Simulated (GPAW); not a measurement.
# RbBr: electron bands

RbBr in the cubic space group Fm3̄m, with a = 6.854 Å. The plot shows bands computed with PBE in GPAW (a plane-wave cutoff of 450 eV). Dots are the computed points. Zero is the top of the valence band.

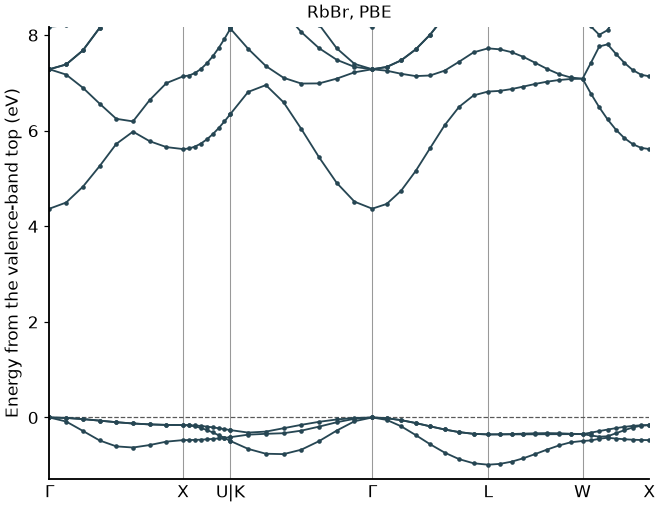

Both band edges lie at Γ on this path. The smallest gap on the path, 4.37 eV, is a vertical one to within 0.01 eV. The top valence bands (3 of them) reach down to −1.0 eV. PBE as a rule gives too small a gap, so the measured one is probably larger. The run leaves out spin–orbit coupling, which splits some of these bands by up to a few tenths of an eV.

| point | highest filled (eV) | lowest empty (eV) | difference (eV) |
| --- | --- | --- | --- |
| Γ | 0.00 | 4.37 | 4.37 |
| X | −0.16 | 5.61 | 5.77 |
| U | −0.26 | 6.35 | 6.61 |
| K | −0.26 | 6.35 | 6.61 |
| L | −0.35 | 6.82 | 7.17 |
| W | −0.35 | 7.09 | 7.44 |

Measured cost of this study's runs, whether or not they are used above (GPAW, PBE, RbBr, 2 atoms, cutoff 450 eV), all on 4 MPI ranks of Intel Xeon Platinum 8488C (Sapphire Rapids), shared host:

| run | k-mesh | wall time |
| --- | --- | --- |
| SCF | 6×6×6 | 12 s |
| bands | – | 17 s |

Each time is that of one step. Some steps read the files of earlier runs, which need not all be listed here.
